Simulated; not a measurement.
# SrTiO3: symmetry broken, then relaxed and further scans, part 2 of 3

This session takes SrTiO3 and sets out to relax the cell, disturb the structure and relax it again and break the symmetry and see whether a relaxation comes back.

DFT r2SCAN+U, scalar-relativistic, plane waves, PAW. The steps go on from the part before.

### Step 4. The reference: the undisturbed cell on the scan's mesh

input.yaml

```yaml
crystal:
  lattice:
    - [-2.7634523506, 2.7634523506, 3.9308763576]
    - [2.7634523506, -2.7634523506, 3.9308763576]
    - [2.7634523506, 2.7634523506, -3.9308763576]
  atoms:
    - { symbol: Sr, position: [0.75, 0.25, 0.5] }
    - { symbol: Sr, position: [0.25, 0.75, 0.5] }
    - { symbol: Ti, position: [0.0, 0.0, 0.0] }
    - { symbol: Ti, position: [0.5, 0.5, 0.0] }
    - { symbol: O, position: [0.25, 0.25, 0.0] }
    - { symbol: O, position: [0.75, 0.75, 0.0] }
    - { symbol: O, position: [0.7263191147, 0.2263191147, 0.9526382294] }
    - { symbol: O, position: [0.2263191147, 0.2736808853, 0.5] }
    - { symbol: O, position: [0.2736808853, 0.7736808853, 0.0473617706] }
    - { symbol: O, position: [0.7736808853, 0.7263191147, 0.5] }
basis:
  ecutwfc: 500
kpoints:
  mp_grid: { grid: [6, 6, 6] }
hamiltonian:
  xc: r2scan
  hubbard: { sites: [{ species: Ti, l: d, u_eff: 4.0 }] }
scf:
  occupations: { method: gaussian, width: 0.05 }
output:
  forces: true
  stress: true
  eigenvalues: true
```

On the command line:

```bash
> dft run input.yaml --threads 2 --pin off --max-ram 5120MiB --backend cpu --events-out ev --progress --plain --runs-dir out
```

Standard output:

```text
Warning: RAYON_NUM_THREADS=2 ignored (pool sized by the plan → 2); use --threads N
Sr: projections on atomic orbitals take those of the free atom [Ar 3d10] 4s2 4p6 5s2, of charge +0.00 (hamiltonian.pseudopotentials.projection_atoms); the dataset's partial waves leave at most 2.8e-6 of an orbital's norm unspanned inside its sphere
Ti: projections on atomic orbitals take those of the free atom [Ne] 3s2 3p6 3d2 4s2, of charge +0.00 (hamiltonian.pseudopotentials.projection_atoms); the dataset's partial waves leave at most 4.1e-7 of an orbital's norm unspanned inside its sphere
O: projections on atomic orbitals take those of the free atom [He] 2s2 2p4, of charge +0.00 (hamiltonian.pseudopotentials.projection_atoms); the dataset's partial waves leave at most 1.9e-8 of an orbital's norm unspanned inside its sphere
Engine: dft, x86_64-unknown-linux-gnu
Pseudopotentials: kind: paw
Pseudopotential: Sr, paw, valence charge 10, recommended cutoff 500 eV (meta_gga), Sr.paw
Pseudopotential: Ti, paw, valence charge 12, recommended cutoff 500 eV (meta_gga), Ti.paw
Pseudopotential: O, paw, valence charge 6, recommended cutoff 500 eV (meta_gga), O.paw
Functional definition: r2SCAN
  parameter k0 = 0.174
  parameter k1 = 0.065
  parameter a1 = 4.9479
  exchange = r2scan_x(k0 = k0, k1 = k1, a1 = a1)
  correlation = r2scan_c
Crystal: 10 atoms, lattice volume = 120.075 Å³
Basis set: ecut = 500 eV, 3095 PW (Γ), exchange–correlation on 180×180×180 points (64 copies of the dense FFT grid, shifted against one another)
Bands: 50, of which v1, the nominal top of the filled ones, is band 40 counted from 1 (39 counted from 0)
Symmetry: 16 space group operations
Space group: I4/mcm (ITA 140), of the structure as read, at distance tolerance 4.9e-5 Å
k-points: 30 of 216
Non-local potential: Sr, projectors of the file, l = 0: 3, l = 1: 2, l = 2: 2
Non-local potential: Ti, projectors of the file, l = 0: 3, l = 1: 2, l = 2: 3, l = 3: 1
Non-local potential: O, projectors of the file, l = 0: 2, l = 1: 2, l = 2: 1
PAW form: soft (Blöchl's): semilocal exchange-correlation on the pseudo side does not see the compensation charge
PAW frozen core: Sr, regenerated for the run's functional (the file was generated under x = pbe(κ = 0.804, μ = 0.2195149727645171), c = pbe(β = 0.06672455060314922))
PAW frozen core: Ti, regenerated for the run's functional (the file was generated under x = pbe(κ = 0.804, μ = 0.2195149727645171), c = pbe(β = 0.06672455060314922))
PAW frozen core: O, regenerated for the run's functional (the file was generated under x = pbe(κ = 0.804, μ = 0.2195149727645171), c = pbe(β = 0.06672455060314922))
PAW one-centre angular grid: Sr, 302 points (default); XC on 160 Gauss nodes
PAW one-centre angular grid: Ti, 590 points (default); XC on 160 Gauss nodes
PAW one-centre angular grid: O, 302 points (default); XC on 160 Gauss nodes
Initial density: superposition of atomic densities (chi_scale 0.1, normalization cell, long waves of neutral atoms under a Hubbard term (reshape's long-wave potential 0.00 eV rms, cloud 2.61 Å wide))
Initial wavefunctions: pseudopotential atomic-orbital guess
Functional: x = r2scan, c = r2scan; τ floored in thin density (d = 2e-4 eV/Å³)
SCF iter   1: F=—  HF=-15543.051365 eV  |F-HF|=—  |Δ(HF+E_count)|=         —  Δρ=7.19e-2  dr2=7.59e0  dr2_τ=9.35e-1  ethr=3.10e-3  ⟨swp⟩=10.0  Hψ=7633  notcnv=0
preconditioner: auto → Resta (q_TF=auto, 2.550 Å⁻¹)  ε∞=4.3  [insulator: Δε(μ)=4.175 eV  Ē_g=14.431 eV  σ=0.050 eV  W_gap=1.00  n_scr=26 (ndim 8)  ℏωp=26.2 eV  f_vac=0.000  D(μ)=0.00/eV (n_scr^D=0)  ε∞_Penn≈4.3]
SCF iter   2: F=—  HF=-15542.577866 eV  |F-HF|=—  |Δ(HF+E_count)|=   4.73e-1  Δρ=3.67e-2  dr2=1.04e0  dr2_τ=2.18e-1  ethr=3.10e-3  ⟨swp⟩=3.9  Hψ=3450  notcnv=0  defer=79
SCF iter   3: F=—  HF=-15542.649267 eV  |F-HF|=—  |Δ(HF+E_count)|=   7.14e-2  Δρ=1.55e-2  dr2=2.49e-1  dr2_τ=2.33e-2  ethr=1.30e-3  ⟨swp⟩=2.4  Hψ=2248  notcnv=0  defer=79
SCF iter   4: F=—  HF=-15542.690388 eV  |F-HF|=—  |Δ(HF+E_count)|=   4.11e-2  Δρ=5.27e-3  dr2=2.20e-2  dr2_τ=3.76e-3  ethr=3.11e-4  ⟨swp⟩=2.6  Hψ=2676  notcnv=0  defer=79
SCF iter   5: F=—  HF=-15542.693343 eV  |F-HF|=—  |Δ(HF+E_count)|=   2.95e-3  Δρ=1.54e-3  dr2=2.49e-3  dr2_τ=2.45e-4  ethr=2.76e-5  ⟨swp⟩=2.7  Hψ=2485  notcnv=0  defer=68
SCF iter   6: F=—  HF=-15542.693418 eV  |F-HF|=—  |Δ(HF+E_count)|=   7.49e-5  Δρ=3.23e-4  dr2=9.53e-5  dr2_τ=1.48e-5  ethr=3.11e-6  ⟨swp⟩=2.0  Hψ=2233  notcnv=0  defer=68
SCF iter   7: F=—  HF=-15542.693595 eV  |F-HF|=—  |Δ(HF+E_count)|=   1.77e-4  Δρ=1.67e-4  dr2=2.85e-5  dr2_τ=4.21e-6  ethr=1.19e-7  ⟨swp⟩=2.0  Hψ=2361  notcnv=0  defer=68
SCF iter   8: F=—  HF=-15542.693592 eV  |F-HF|=—  |Δ(HF+E_count)|=   3.47e-6  Δρ=2.94e-5  dr2=7.34e-7  dr2_τ=8.39e-8  ethr=3.57e-8  ⟨swp⟩=2.0  Hψ=2139  notcnv=0  defer=68
SCF iter   9: F=-15542.693592 eV  HF=-15542.693592 eV  |F-HF|=8.47e-9  |Δ(HF+E_count)|=   6.01e-7  Δρ=5.83e-6  dr2=3.31e-8  dr2_τ=3.50e-9  ethr=1.25e-10  ⟨swp⟩=15.6  Hψ=7791  notcnv=0
SCF 1 converged in 9 iterations: F = -15542.693592 eV  dr2 = 3.31e-8
SCF converged after 9 iterations
Free energy (F): -15542.693592 eV
Harris-Foulkes:  -15542.693592 eV  (|F-HF|=8.47e-9)
Internal energy: -15542.693592 eV  (E = F + TS)
E sigma→0 (E₀):  -15542.693592 eV
Fermi energy:    11.046950 eV
--- Per-component energies (eV) ---
  E_band       = -496.839377
  E_kinetic    = 2101.888252
  E_local      = -4755.269441  (includes V_loc(G=0)·N_el)
  E_nonlocal   = 685.944755
  E_hartree    = 1654.647128
  E_xc         = -963.709416
  E_vxc        = -1269.142805  (∫ρ·V_xc dr)
  E_hubbard    = 6.520127  (on-site DFT+U / exact-exchange correction)
  E_vhub       = 4.564363  (the Hubbard potential's part of the band-sum identity)
  E_paw        = -8496.901510  (= ΣΔE_a)
  E_vpaw       = -652.272597  (= ΣTr[D̂ρ^β])
  E_aug_tail   = 0.006928  (compensation charges beyond the density's cutoff)
  E_vtau       = 78.148228  (kinetic-family band-sum trace: ∫τ·v_τ [+ j·A + Jᵃ·Aᵃ] dr)
  E_ewald      = -5774.829783
  E_core_change = -0.990633  (= ΣΔE_core)
  E_smearing   = -0.000000  (= −TS)
  E_closure    = 0.000000  (closes the sum)
  Σ components = -15542.693592   (vs F -15542.693592, Δ=0.00e0)
--- Forces (eV/Å), atoms counted from 1 ---
  atom   1  Sr    -0.00000000    -0.00000000     0.00000000
  atom   2  Sr    -0.00000000     0.00000000     0.00000000
  atom   3  Ti    -0.00000000     0.00000000     0.00000000
  atom   4  Ti    -0.00000000     0.00000000     0.00000000
  atom   5  O      0.00000000     0.00000000     0.00000000
  atom   6  O      0.00000000     0.00000000     0.00000000
  atom   7  O      0.00014459     0.00014459     0.00000000
  atom   8  O     -0.00014459     0.00014459    -0.00000000
  atom   9  O     -0.00014459    -0.00014459     0.00000000
  atom  10  O      0.00014459    -0.00014459    -0.00000000
  max |Σ_I F_I| component: 4.34e-18 eV/Å
--- Stress (GPa, compression-positive) ---
       -0.010128       0.000000       0.000000
        0.000000      -0.010128       0.000000
        0.000000      -0.000000       0.002702
  P = ⅓ Tr σ = -0.0059 GPa (-0.059 kbar)
--- Band table (eV; the first three rows and the last of 30) ---
  k-point 0: bands = ["-50.1551", "-50.1515", "-25.3281", "-25.3270", "-25.3270", "-25.2721", "-25.2681", "-25.2681", "-24.0094", "-23.9484", "-8.7493", "-7.7858", "-7.6896", "-7.4787", "-7.4787", "-7.4622", "-5.6489", "-5.6489", "-5.4980", "-5.3937", "-5.3697", "-5.3697", "4.8280", "5.4164", "5.4365", "6.1334", "6.1596", "6.1596", "6.6956", "6.7141", "6.7141", "8.4424", "8.4851", "8.4851", "9.2441", "9.2491", "9.2491", "9.4746", "9.6144", "9.6144", "12.4795", "12.4795", "12.4936", "13.8922", "13.9977", "14.5927", "14.5927", "14.6884", "15.6939", "16.0461"]
  k-point 1: bands = ["-50.1547", "-50.1518", "-25.3288", "-25.3278", "-25.3110", "-25.2861", "-25.2715", "-25.2675", "-24.0012", "-23.9497", "-8.7433", "-7.7928", "-7.6856", "-7.6333", "-7.5683", "-7.5530", "-5.5662", "-5.5017", "-5.3801", "-5.3689", "-5.3589", "-5.2398", "4.9509", "5.4256", "5.8144", "5.9370", "6.2592", "6.2986", "6.3676", "6.6919", "6.7175", "8.1873", "8.2281", "8.2374", "8.5316", "9.1069", "9.1070", "9.2710", "9.3062", "9.6109", "12.5058", "12.9128", "12.9325", "13.9541", "14.4077", "14.4162", "14.5524", "14.7755", "16.1417", "16.4892"]
  k-point 2: bands = ["-50.1536", "-50.1520", "-25.3304", "-25.3294", "-25.3218", "-25.2791", "-25.2702", "-25.2662", "-23.9851", "-23.9527", "-8.7987", "-7.9280", "-7.8310", "-7.7463", "-7.6555", "-7.5673", "-5.3939", "-5.3526", "-5.3358", "-5.2407", "-5.1320", "-5.0126", "4.9740", "5.4150", "5.4954", "5.5827", "6.6863", "6.6880", "6.6890", "6.7097", "7.0231", "7.5685", "7.7282", "7.7751", "7.7993", "8.5909", "8.6571", "8.9202", "8.9210", "9.5859", "12.5616", "13.6762", "13.6895", "13.8989", "14.1520", "14.2675", "14.4697", "15.8001", "15.8825", "17.1320"]
  k-point 29: bands = ["-50.1530", "-50.1519", "-25.3410", "-25.3299", "-25.3299", "-25.2671", "-25.2657", "-25.2657", "-23.9775", "-23.9545", "-8.8800", "-8.0519", "-7.8130", "-7.8130", "-7.6612", "-7.4895", "-5.3553", "-5.3553", "-5.2879", "-5.1215", "-5.1215", "-4.8524", "5.0028", "5.2197", "5.2574", "5.4058", "6.7091", "6.7091", "7.0161", "7.0161", "7.2063", "7.5428", "7.5428", "7.7311", "7.7530", "8.1081", "8.1081", "8.9058", "8.9058", "9.5410", "12.6153", "13.9033", "13.9511", "13.9511", "14.1370", "14.1370", "14.5388", "14.9903", "16.2781", "17.4621"]
Occupation matrices written to <dir>
```

Wall time 25 s (2 threads of Intel Xeon Platinum 8259CL at 2.50GHz (Skylake/Cascade Lake), shared host); peak memory 1.1 GiB.

Reference values: F = -15542.6936 eV; pressure -0.01 GPa; largest force 0.000 eV/Å; gap on the mesh 2.87 eV.

### Step 5. Breaking the symmetry

All atoms moved at random, sigma 0.15 Å a component. Displacements in the unstrained cell, with the mean shift removed:

```
atom  ux (Å)  uy (Å)  uz (Å)
 Sr1  -0.296  -0.036  -0.053
 Sr2   0.081   0.053  -0.268
 Ti3   0.303  -0.037   0.163
 Ti4  -0.087  -0.234  -0.010
  O5   0.206   0.135   0.162
  O6  -0.105  -0.037  -0.030
  O7   0.204   0.103   0.147
  O8  -0.032   0.080  -0.168
  O9  -0.052   0.179   0.032
 O10  -0.221  -0.206   0.025
```

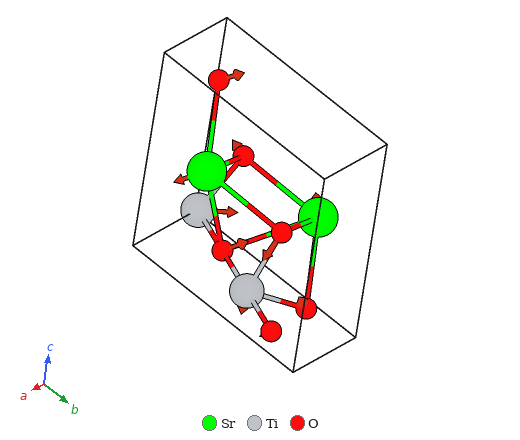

The displacements as arrows, enlarged. Each atom of the cell is drawn once.

### Step 6. Single point of the disturbed structure

input.yaml

```yaml
crystal:
  lattice:
    - [-2.7634523506, 2.7634523506, 3.9308763576]
    - [2.7634523506, -2.7634523506, 3.9308763576]
    - [2.7634523506, 2.7634523506, -3.9308763576]
  atoms:
    - { symbol: Sr, position: [0.736851013, 0.1897277451, 0.4399555571] }
    - { symbol: Sr, position: [0.2256124881, 0.730665126, 0.5243327087] }
    - { symbol: Ti, position: [0.0139457318, 0.0755346641, 0.0480443485] }
    - { symbol: Ti, position: [0.4565132074, 0.4830170846, -0.0580480493] }
    - { symbol: O, position: [0.2949564028, 0.3077547274, 0.0616176336] }
    - { symbol: O, position: [0.7393941956, 0.7271378313, -0.0257392192] }
    - { symbol: O, position: [0.7637209726, 0.2819394363, 1.0082777184] }
    - { symbol: O, position: [0.2194340524, 0.2464075563, 0.5086550447] }
    - { symbol: O, position: [0.3100522626, 0.7682368115, 0.0701818627] }
    - { symbol: O, position: [0.7395196738, 0.6895790173, 0.4227223948] }
basis:
  ecutwfc: 500
kpoints:
  mp_grid: { grid: [6, 6, 6] }
hamiltonian:
  xc: r2scan
  hubbard: { sites: [{ species: Ti, l: d, u_eff: 4.0 }] }
scf:
  occupations: { method: gaussian, width: 0.05 }
output:
  forces: true
  stress: true
  eigenvalues: true
```

On the command line:

```bash
> dft run input.yaml --threads 2 --pin off --max-ram 5120MiB --backend cpu --events-out ev --progress --plain --runs-dir out
```

Standard output, cut to the lines that bear on the results:

```text
Warning: RAYON_NUM_THREADS=2 ignored (pool sized by the plan → 2); use --threads N
Sr: projections on atomic orbitals take those of the free atom [Ar 3d10] 4s2 4p6 5s2, of charge +0.00 (hamiltonian.pseudopotentials.projection_atoms); the dataset's partial waves leave at most 2.8e-6 of an orbital's norm unspanned inside its sphere
[...]
  atom   5  O     -1.29426777    -0.44965461    -5.67427231
  atom   6  O      0.29002536    -1.04129253     2.38270187
  atom   7  O     -2.97157485     1.23469463    -0.62939774
  atom   8  O     -3.81329510    -3.85147793    -0.42530414
[...]
--- Stress (GPa, compression-positive) ---
       18.893328       6.093126      -0.476092
        6.093130      19.104436       0.786097
       -0.476094       0.786095       7.694504
  P = ⅓ Tr σ = 15.2308 GPa (152.308 kbar)
--- Band table (eV; the first three rows and the last of 112) ---
[...]
Occupation matrices written to <dir>
```

Wall time 2.1 min (2 threads of Intel Xeon Platinum 8259CL at 2.50GHz (Skylake/Cascade Lake), shared host); peak memory 1.6 GiB.

### Step 7. The disturbance

All atoms moved at random, sigma 0.02 Å a component. Displacements in the unstrained cell, with the mean shift removed:

```
atom  ux (Å)  uy (Å)  uz (Å)
 Sr1   0.005   0.013   0.024
 Sr2   0.015   0.039   0.008
 Ti3  -0.010  -0.004  -0.022
 Ti4  -0.028  -0.019   0.031
  O5   0.001   0.002   0.013
  O6  -0.026  -0.032   0.016
  O7   0.018  -0.016   0.006
  O8   0.016   0.000  -0.011
  O9   0.002  -0.009  -0.018
 O10   0.007   0.027  -0.047
```

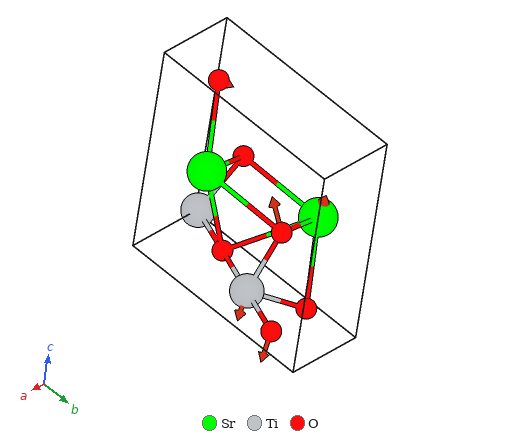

The displacements as arrows, enlarged. Each atom of the cell is drawn once.

(Continued in part 3 of 3.)
